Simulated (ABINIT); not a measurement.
A series of runs on BAs (F-43m).

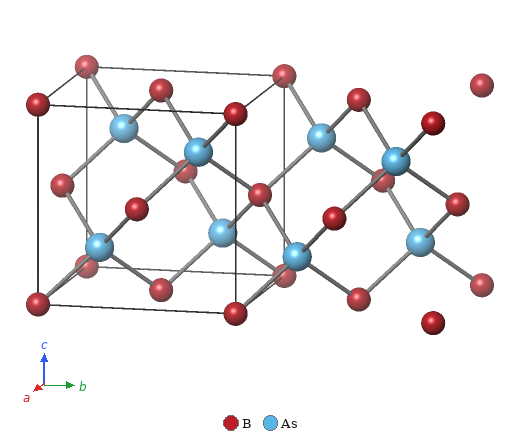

The structure (boron red, arsenic blue). Bonds to atoms that aren't drawn are left out. 1×2×1 conventional cells are drawn. Some periodic images of atoms are drawn too.

```xyz
2
Lattice="0.0000 2.3885 2.3885 2.3885 0.0000 2.3885 2.3885 2.3885 0.0000" Properties=species:S:1:pos:R:3 pbc="T T T"
B     0.0000    0.0000    0.0000
As    1.1942    1.1942    1.1942
```

The cell and positions come from the Crystallography Open Database and are kept as given unless a step says otherwise.

G0W0 on LDA (6×6×6 mesh, Godby-Needs plasmon pole), bands and screening cutoff raised together. Program: ABINIT 10.8.3.

| run | 1000 / bands | G0W0 gap (eV) |
| --- | --- | --- |
| 354 bands, screening to 390.5 eV | 2.825 | 1.978 |
| 243 bands, screening to 300.4 eV | 4.115 | 1.961 |
| 162 bands, screening to 225.3 eV | 6.173 | 1.933 |
| 74 bands, screening to 125.2 eV | 13.51 | 1.825 |

Q: Fit the values against 1000 / bands by a straight line and predict the withheld run, 111 bands, screening to 170.3 eV (1000 / bands = 9.009). How good is the prediction?

Least squares: the means are x = 6.657 and y = 1.924 eV; Σ(x − x̄)(y − ȳ) = -0.9841 and Σ(x − x̄)² = 68.39, so the slope is -0.01439.

G0W0: 2.020 −0.01439 x eV, with an r.m.s. residual of 0.001 eV. It predicts 1.890 eV; the run gave 1.902 eV, a miss of +0.012 eV, 8 % of the range of the series. The prediction is good.

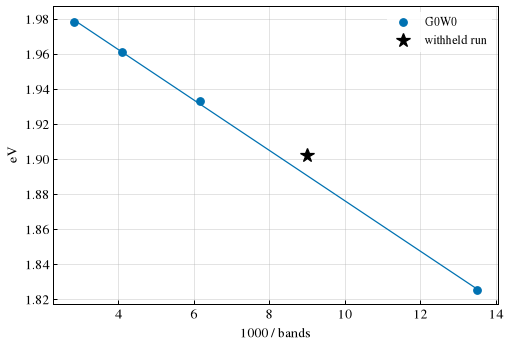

The fit and the withheld run.

The intercept estimates the gap at the basis limit on this mesh.

Limits: not at the basis limit; no spin-orbit coupling.

Measured cost of this study's runs, whether or not they are used above (ABINIT, LDA, BAs, 2 atoms, cutoff 44 Ha), all on 4 MPI ranks of Arm Neoverse V1, shared host:

| run | k-mesh | bands | screening cutoff | frequencies | wall time |
| --- | --- | --- | --- | --- | --- |
| SCF | 8×8×8 | – | – | – | 17 s |
| states at fixed density | 6×6×6 | 516 | – | – | 63 s |
| screening | 6×6×6 | 74 | 4.6 Ha | plasmon pole | 56 s |
| G0W0 self-energy | 6×6×6 | 74 | 4.6 Ha | plasmon pole | 8.4 s |
| screening | 6×6×6 | 111 | 6.3 Ha | plasmon pole | 1.8 min |
| G0W0 self-energy | 6×6×6 | 111 | 6.3 Ha | plasmon pole | 21 s |
| screening | 6×6×6 | 162 | 8.3 Ha | plasmon pole | 4.4 min |
| G0W0 self-energy | 6×6×6 | 162 | 8.3 Ha | plasmon pole | 46 s |
| screening | 6×6×6 | 243 | 11 Ha | plasmon pole | 12 min |
| G0W0 self-energy | 6×6×6 | 243 | 11 Ha | plasmon pole | 3.1 min |
| screening | 6×6×6 | 354 | 14.3 Ha | plasmon pole | 30 min |
| G0W0 self-energy | 6×6×6 | 354 | 14.3 Ha | plasmon pole | 11 min |

Each time is that of one step. Some steps read the files of earlier runs, which need not all be listed here.

[Paths, hosts, dates, memory and timing lines, banners, echoed tables and standing remarks are left out of the program output.]

[Logs are printed without paths, hosts, clocks, repeated set-up lines and the standing remarks that a program may print on its own settings, such as how far it seeks lower states.]

[Runs of the session that timed out or met a known fault of the program may be left out.]

[Hosts, paths, dates, database ids (printed as entryN), source tags and the programs' standing remarks are cut or masked in the printed files.]

[G0W0 gaps are taken among the corrected bands and points alone; a level outside them can change the order at an edge.]

[Where the unnamed code stands beside ABINIT at settings called matched, ABINIT's density can come from a denser mesh and the files from another edition; pairs whose starting gaps differed by over 0.03 eV were left out, so agreement reads better than it is.]
